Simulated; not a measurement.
# Molecular dynamics of C₂H₅F₃GeO (part 1 of 2)

The run: molecular dynamics of C₂H₅F₃GeO, SMILES CC[O][Ge]([F])([F])[F]. Method and program: RKS r2SCAN-d4/def2-SVP.

The geometry comes from this level: PBE0-D4/def2-TZVP.

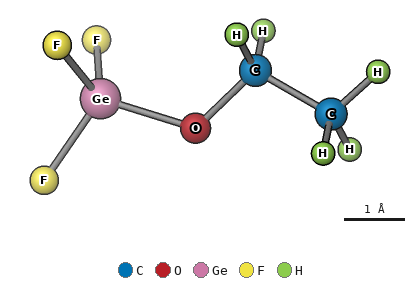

Fig. 1: The structure as given in the input (ball-and-stick view, seen at a tilt). Sticks mark near contacts. Bond lengths as drawn: C–C 1.50 Å, C–H 1.09 to 1.10 Å, C–O 1.44 Å, F–Ge 1.70 to 1.71 Å and Ge–O 1.72 Å.

## Input file
```yaml
crystal:
  periodic: [false, false, false]
  atoms:
    - {symbol: C, position_ang: [1.124018, 0.244559, 1.613636]}
    - {symbol: C, position_ang: [-0.026372, 0.351556, 0.649324]}
    - {symbol: O, position_ang: [0.301888, -0.418277, -0.517014]}
    - {symbol: Ge, position_ang: [-0.808588, -0.528493, -1.829886]}
    - {symbol: F, position_ang: [-1.162495, 0.989426, -2.523215]}
    - {symbol: F, position_ang: [-2.309002, -1.195924, -1.367661]}
    - {symbol: F, position_ang: [-0.136574, -1.516558, -3.034244]}
    - {symbol: H, position_ang: [0.907668, 0.820471, 2.516359]}
    - {symbol: H, position_ang: [1.291828, -0.795588, 1.897774]}
    - {symbol: H, position_ang: [2.039305, 0.634023, 1.164893]}
    - {symbol: H, position_ang: [-0.197905, 1.395251, 0.364736]}
    - {symbol: H, position_ang: [-0.946771, -0.035748, 1.099396]}
basis:
  gaussian: {orbitals: def2-SVP}
hamiltonian: {xc: {name: r2SCAN}, dispersion: d4}
md: {timestep: 0.5 fs, n_steps: 50, ensemble: nvt_nose_hoover, temperature: 500, initial_velocities: maxwell_boltzmann, seed: 679}
```

Run as:
```bash
dft run in.yaml --threads 4 --pin off --events-out ev --progress --plain --max-ram 11315MiB
```

## The program's output
```
Functional definition: r2SCAN
  name "r2SCAN"
  cite "Furness, Kaplan, Ning, Perdew & Sun, J. Phys. Chem. Lett. 11, 8208 (2020) doi:10.1021/acs.jpclett.0c02405"
  cite "Furness, Kaplan, Ning, Perdew & Sun, J. Phys. Chem. Lett. 11, 9248 (2020) doi:10.1021/acs.jpclett.0c03077"
  parent r2scan
  parameter k0 = 0.174
  parameter k1 = 0.065
  parameter a1 = 4.9479
  exchange = r2scan_x(k0 = k0, k1 = k1, a1 = a1)
  correlation = r2scan_c
1544 factors; their error is unknown
mean field evaluation 1: about -68841.4544 eV, gradient 7.7e1 eV
mean field evaluation 2: about -68821.5255 eV, gradient 1.3e2 eV
mean field evaluation 4: about -68852.3209 eV, gradient 7.4e0 eV
mean field evaluation 8: about -68852.4261 eV, gradient 1.4e-1 eV
mean field evaluation 16: about -68852.3330 eV, gradient 6.3e-4 eV
mean field -68852.33296332 eV, -2530.2765666144 hartree, gradient 6.5e-6 eV, S^2 0.000000; 0 other end points of the search recorded, 0 dependent functions left out
the calculation of the forces begins
reference -68852.33297422 eV, -2530.2765670153 hartree; 42, 42 occupied and 99, 99 virtual orbitals, 1544 factors
md step     0: t =     0.00 fs  T =   500.0 K  F+E_penalty+E_count = -68852.39495277 eV  E_kin = 0.646300 eV  conserved = -68851.74865277 eV  (30 SCF iters)
these checks for a lower state are left out or cut short: starts, cluster_reference, orbital_swaps, neighbouring_geometries, increment
1544 factors; their error is unknown
mean field -68852.32818728 eV, -2530.2763910981 hartree, gradient 1.2e-5 eV, S^2 0.000000; 0 other end points of the search recorded, 0 dependent functions left out
the calculation of the forces begins
reference -68852.32819818 eV, -2530.2763914988 hartree; 42, 42 occupied and 99, 99 virtual orbitals, 1544 factors
md step     1: t =     0.50 fs  T =   496.5 K  F+E_penalty+E_count = -68852.39013975 eV  E_kin = 0.641714 eV  conserved = -68851.74842584 eV  (32 SCF iters)
[... from here on the SCF iterations and repeated set-up lines of each step are left out, up to the last step ...]
md step     2: t =     1.00 fs  T =   478.9 K  F+E_penalty+E_count = -68852.36694464 eV  E_kin = 0.618997 eV  conserved = -68851.74794830 eV  (33 SCF iters)
md step     3: t =     1.50 fs  T =   452.6 K  F+E_penalty+E_count = -68852.33245130 eV  E_kin = 0.585045 eV  conserved = -68851.74740801 eV  (33 SCF iters)
md step     4: t =     2.00 fs  T =   423.9 K  F+E_penalty+E_count = -68852.29491502 eV  E_kin = 0.547961 eV  conserved = -68851.74696026 eV  (33 SCF iters)
md step     5: t =     2.50 fs  T =   398.1 K  F+E_penalty+E_count = -68852.26130726 eV  E_kin = 0.514630 eV  conserved = -68851.74669196 eV  (33 SCF iters)
md step     6: t =     3.00 fs  T =   378.5 K  F+E_penalty+E_count = -68852.23588072 eV  E_kin = 0.489288 eV  conserved = -68851.74661936 eV  (32 SCF iters)
md step     7: t =     3.50 fs  T =   366.1 K  F+E_penalty+E_count = -68852.21982912 eV  E_kin = 0.473164 eV  conserved = -68851.74671045 eV  (33 SCF iters)
md step     8: t =     4.00 fs  T =   359.6 K  F+E_penalty+E_count = -68852.21172594 eV  E_kin = 0.464879 eV  conserved = -68851.74691541 eV  (32 SCF iters)
md step     9: t =     4.50 fs  T =   356.8 K  F+E_penalty+E_count = -68852.20828930 eV  E_kin = 0.461198 eV  conserved = -68851.74719033 eV  (32 SCF iters)
md step    10: t =     5.00 fs  T =   354.2 K  F+E_penalty+E_count = -68852.20514575 eV  E_kin = 0.457789 eV  conserved = -68851.74749178 eV  (33 SCF iters)
md step    11: t =     5.50 fs  T =   348.1 K  F+E_penalty+E_count = -68852.19760017 eV  E_kin = 0.450015 eV  conserved = -68851.74776236 eV  (33 SCF iters)
md step    12: t =     6.00 fs  T =   335.7 K  F+E_penalty+E_count = -68852.18163373 eV  E_kin = 0.433947 eV  conserved = -68851.74791254 eV  (33 SCF iters)
md step    13: t =     6.50 fs  T =   315.5 K  F+E_penalty+E_count = -68852.15532800 eV  E_kin = 0.407773 eV  conserved = -68851.74783348 eV  (32 SCF iters)
md step    14: t =     7.00 fs  T =   288.8 K  F+E_penalty+E_count = -68852.12045388 eV  E_kin = 0.373325 eV  conserved = -68851.74746327 eV  (33 SCF iters)
md step    15: t =     7.50 fs  T =   260.5 K  F+E_penalty+E_count = -68852.08324009 eV  E_kin = 0.336756 eV  conserved = -68851.74687679 eV  (32 SCF iters)
md step    16: t =     8.00 fs  T =   237.6 K  F+E_penalty+E_count = -68852.05300952 eV  E_kin = 0.307136 eV  conserved = -68851.74632681 eV  (33 SCF iters)
md step    17: t =     8.50 fs  T =   226.4 K  F+E_penalty+E_count = -68852.03826142 eV  E_kin = 0.292651 eV  conserved = -68851.74612865 eV  (34 SCF iters)
md step    18: t =     9.00 fs  T =   229.1 K  F+E_penalty+E_count = -68852.04198948 eV  E_kin = 0.296147 eV  conserved = -68851.74643231 eV  (32 SCF iters)
md step    19: t =     9.50 fs  T =   242.2 K  F+E_penalty+E_count = -68852.05950739 eV  E_kin = 0.313087 eV  conserved = -68851.74709234 eV  (34 SCF iters)
md step    20: t =    10.00 fs  T =   258.1 K  F+E_penalty+E_count = -68852.08060946 eV  E_kin = 0.333602 eV  conserved = -68851.74777493 eV  (33 SCF iters)
md step    21: t =    10.50 fs  T =   268.6 K  F+E_penalty+E_count = -68852.09454673 eV  E_kin = 0.347234 eV  conserved = -68851.74818895 eV  (32 SCF iters)
md step    22: t =    11.00 fs  T =   268.7 K  F+E_penalty+E_count = -68852.09450472 eV  E_kin = 0.347275 eV  conserved = -68851.74822596 eV  (33 SCF iters)
md step    23: t =    11.50 fs  T =   257.3 K  F+E_penalty+E_count = -68852.07943530 eV  E_kin = 0.332609 eV  conserved = -68851.74794701 eV  (33 SCF iters)
md step    24: t =    12.00 fs  T =   237.5 K  F+E_penalty+E_count = -68852.05328249 eV  E_kin = 0.307029 eV  conserved = -68851.74749904 eV  (33 SCF iters)
md step    25: t =    12.50 fs  T =   214.4 K  F+E_penalty+E_count = -68852.02278930 eV  E_kin = 0.277119 eV  conserved = -68851.74703804 eV  (33 SCF iters)
md step    26: t =    13.00 fs  T =   193.3 K  F+E_penalty+E_count = -68851.99506355 eV  E_kin = 0.249865 eV  conserved = -68851.74668402 eV  (33 SCF iters)
md step    27: t =    13.50 fs  T =   178.5 K  F+E_penalty+E_count = -68851.97565362 eV  E_kin = 0.230753 eV  conserved = -68851.74650068 eV  (33 SCF iters)
md step    28: t =    14.00 fs  T =   172.3 K  F+E_penalty+E_count = -68851.96748338 eV  E_kin = 0.222703 eV  conserved = -68851.74649629 eV  (32 SCF iters)
md step    29: t =    14.50 fs  T =   174.7 K  F+E_penalty+E_count = -68851.97065654 eV  E_kin = 0.225852 eV  conserved = -68851.74664152 eV  (33 SCF iters)
md step    30: t =    15.00 fs  T =   184.1 K  F+E_penalty+E_count = -68851.98287795 eV  E_kin = 0.237956 eV  conserved = -68851.74689276 eV  (33 SCF iters)
md step    31: t =    15.50 fs  T =   197.3 K  F+E_penalty+E_count = -68852.00014738 eV  E_kin = 0.255062 eV  conserved = -68851.74720615 eV  (33 SCF iters)
md step    32: t =    16.00 fs  T =   210.6 K  F+E_penalty+E_count = -68852.01751599 eV  E_kin = 0.272273 eV  conserved = -68851.74753219 eV  (33 SCF iters)
md step    33: t =    16.50 fs  T =   220.2 K  F+E_penalty+E_count = -68852.02996079 eV  E_kin = 0.284637 eV  conserved = -68851.74779910 eV  (33 SCF iters)
md step    34: t =    17.00 fs  T =   223.1 K  F+E_penalty+E_count = -68852.03358389 eV  E_kin = 0.288353 eV  conserved = -68851.74790635 eV  (33 SCF iters)
md step    35: t =    17.50 fs  T =   218.4 K  F+E_penalty+E_count = -68852.02717235 eV  E_kin = 0.282300 eV  conserved = -68851.74775425 eV  (33 SCF iters)
md step    36: t =    18.00 fs  T =   208.4 K  F+E_penalty+E_count = -68852.01361708 eV  E_kin = 0.269387 eV  conserved = -68851.74732029 eV  (33 SCF iters)
md step    37: t =    18.50 fs  T =   198.5 K  F+E_penalty+E_count = -68852.00005314 eV  E_kin = 0.256609 eV  conserved = -68851.74674050 eV  (33 SCF iters)
md step    38: t =    19.00 fs  T =   195.6 K  F+E_penalty+E_count = -68851.99561894 eV  E_kin = 0.252825 eV  conserved = -68851.74629711 eV  (31 SCF iters)
md step    39: t =    19.50 fs  T =   204.7 K  F+E_penalty+E_count = -68852.00715315 eV  E_kin = 0.264615 eV  conserved = -68851.74626021 eV  (34 SCF iters)
md step    40: t =    20.00 fs  T =   226.3 K  F+E_penalty+E_count = -68852.03520951 eV  E_kin = 0.292495 eV  conserved = -68851.74668094 eV  (34 SCF iters)
md step    41: t =    20.50 fs  T =   255.4 K  F+E_penalty+E_count = -68852.07329556 eV  E_kin = 0.330193 eV  conserved = -68851.74735026 eV  (33 SCF iters)
md step    42: t =    21.00 fs  T =   284.4 K  F+E_penalty+E_count = -68852.11096963 eV  E_kin = 0.367587 eV  conserved = -68851.74795485 eV  (33 SCF iters)
md step    43: t =    21.50 fs  T =   305.8 K  F+E_penalty+E_count = -68852.13856118 eV  E_kin = 0.395222 eV  conserved = -68851.74827432 eV  (33 SCF iters)
md step    44: t =    22.00 fs  T =   315.4 K  F+E_penalty+E_count = -68852.15063108 eV  E_kin = 0.407697 eV  conserved = -68851.74825969 eV  (33 SCF iters)
md step    45: t =    22.50 fs  T =   313.1 K  F+E_penalty+E_count = -68852.14691335 eV  E_kin = 0.404654 eV  conserved = -68851.74798811 eV  (33 SCF iters)
md step    46: t =    23.00 fs  T =   301.6 K  F+E_penalty+E_count = -68852.13126631 eV  E_kin = 0.389810 eV  conserved = -68851.74758772 eV  (33 SCF iters)
md step    47: t =    23.50 fs  T =   285.5 K  F+E_penalty+E_count = -68852.10973629 eV  E_kin = 0.369076 eV  conserved = -68851.74718265 eV  (32 SCF iters)
md step    48: t =    24.00 fs  T =   269.7 K  F+E_penalty+E_count = -68852.08857836 eV  E_kin = 0.348609 eV  conserved = -68851.74687106 eV  (33 SCF iters)
md step    49: t =    24.50 fs  T =   257.8 K  F+E_penalty+E_count = -68852.07267505 eV  E_kin = 0.333235 eV  conserved = -68851.74670955 eV  (33 SCF iters)
these checks for a lower state are left out or cut short: starts, cluster_reference, orbital_swaps, neighbouring_geometries, increment
1544 factors; their error is unknown
mean field -68852.00338124 eV, -2530.2644546964 hartree, gradient 1.3e-5 eV, S^2 0.000000; 0 other end points of the search recorded, 0 dependent functions left out
the calculation of the forces begins
reference -68852.00339202 eV, -2530.2644550927 hartree; 42, 42 occupied and 99, 99 virtual orbitals, 1544 factors
1544 factors; their error is unknown
mean field evaluation 416: about -68841.2441 eV, gradient 7.6e1 eV
mean field -68852.00338124 eV, -2530.2644546964 hartree, gradient 1.6e-5 eV, S^2 0.000000; 1 other end points of the search recorded, 0 dependent functions left out
the calculation of the forces begins
reference -68852.00339202 eV, -2530.2644550927 hartree; 42, 42 occupied and 99, 99 virtual orbitals, 1544 factors
md step    50: t =    25.00 fs  T =   251.8 K  F+E_penalty+E_count = -68852.06458549 eV  E_kin = 0.325505 eV  conserved = -68851.74671447 eV  (30 SCF iters)
```

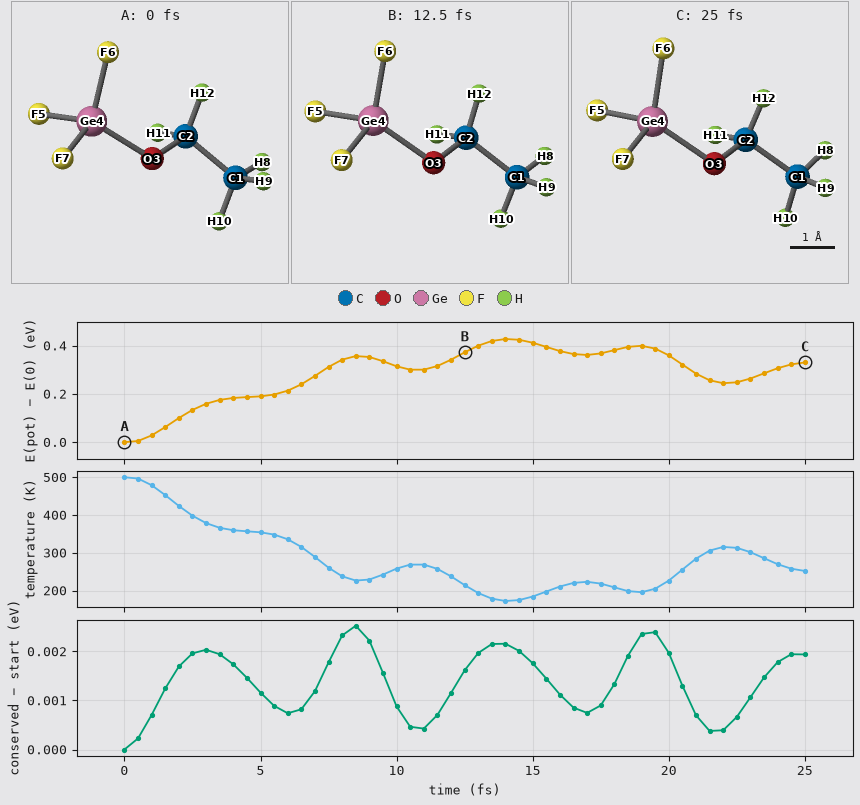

Fig. 2: Frames of the molecular dynamics (ball-and-stick, seen at a tilt) above the curves, on which the letters mark them. The trajectory kept here has 51 frames over 25 fs. The temperature starts at 500 K, ranges from 172 to 500 K and averages 233 K over the second half. The potential energy ends 0.330 eV above its first value. The conserved quantity stays within 0.0025 eV. After an unweighted best fit of the last frame on the first, the root-mean-square displacement is 0.17 Å, and H10 has moved furthest (0.32 Å).

```
Total energy: -68852.06459628 eV, -2530.2667043076 hartree
Atom 0 at     1.111849     0.333110     1.695280 Å, force     0.638481    -1.434165     0.480369 eV/Å
Atom 1 at     0.052282     0.283099     0.610137 Å, force     0.606844     0.202396     0.322962 eV/Å
Atom 2 at     0.423616    -0.519902    -0.526947 Å, force    -0.621453     0.182810    -0.673586 eV/Å
Atom 3 at    -0.800986    -0.527690    -1.813265 Å, force    -0.623454    -0.185354     0.151448 eV/Å
Atom 4 at    -1.253409     0.966470    -2.556775 Å, force     0.466205    -0.174716     0.399660 eV/Å
Atom 5 at    -2.409859    -1.123357    -1.431921 Å, force     1.267308     0.189833     0.084712 eV/Å
Atom 6 at    -0.120944    -1.499838    -3.032363 Å, force    -0.006464    -0.158364    -0.137801 eV/Å
Atom 7 at     0.659246     0.779770     2.626191 Å, force     0.296961    -0.429881    -0.674199 eV/Å
Atom 8 at     1.457945    -0.761032     1.921276 Å, force    -0.478309     1.810977    -0.197295 eV/Å
Atom 9 at     1.999368     0.947187     1.435613 Å, force    -0.228622    -0.286205    -0.077891 eV/Å
Atom 10 at    -0.162955     1.298186     0.264782 Å, force    -0.325538     0.355360     0.021382 eV/Å
Atom 11 at    -0.811663    -0.180197     1.057663 Å, force    -0.991958    -0.072691     0.300239 eV/Å
Dipole moment:     0.198198     0.234929     0.640581 e Å
```

## Trajectory as extended XYZ (Å, eV, eV/Å), 17 of the 51 frames kept, from step=0 to step=50
```
12
Properties=species:S:1:pos:R:3:forces:R:3 step=0 time_fs=0.0 energy=-68852.39495 temperature=500.0
C     1.1240    0.2446    1.6136   -0.1468   0.0431  -0.0655
C    -0.0264    0.3516    0.6493    0.2091  -0.0919   0.0304
O     0.3019   -0.4183   -0.5170    0.2002  -0.0960   0.0167
Ge   -0.8086   -0.5285   -1.8299    0.0409  -0.0171   0.0070
F    -1.1625    0.9894   -2.5232   -0.0588   0.2669  -0.0990
F    -2.3090   -1.1959   -1.3677   -0.2523  -0.1041   0.0975
F    -0.1366   -1.5166   -3.0342    0.1197  -0.1760  -0.2147
H     0.9077    0.8205    2.5164   -0.0465   0.1503   0.2452
H     1.2918   -0.7956    1.8978    0.0488  -0.2943   0.0685
H     2.0393    0.6340    1.1649    0.2555   0.1010  -0.1347
H    -0.1979    1.3953    0.3647   -0.0727   0.3242  -0.0852
H    -0.9468   -0.0357    1.0994   -0.2972  -0.1062   0.1338
12
Properties=species:S:1:pos:R:3:forces:R:3 step=3 time_fs=1.5 energy=-68852.33245 temperature=452.6
C     1.1262    0.2525    1.6209   -0.2016  -1.1036   0.5015
C    -0.0285    0.3483    0.6498    1.2420  -0.2143  -0.2305
O     0.3150   -0.4285   -0.5199    0.0486   0.0630   0.1068
Ge   -0.8109   -0.5303   -1.8242    0.4463   0.2956  -0.6788
F    -1.1722    0.9999   -2.5325    0.0793  -0.2373   0.1645
F    -2.3095   -1.1885   -1.3748   -0.4821  -0.2179   0.1994
F    -0.1305   -1.5218   -3.0423   -0.0915   0.1003   0.1287
H     0.8822    0.8476    2.5261    0.1121  -0.3180  -0.1365
H     1.3062   -0.8450    1.8947   -0.1240   1.3409  -0.1826
H     2.0358    0.6720    1.1783    0.1615  -0.0405  -0.0936
H    -0.1602    1.3895    0.3700   -0.3104   0.5723  -0.2233
H    -0.9333   -0.0458    1.0768   -0.8802  -0.2406   0.4443
```

The run behind this (12 atoms in its input) took 3.1 min on 4 threads of Arm Neoverse V1. The host was shared, so the time is rough. The program was a development build.
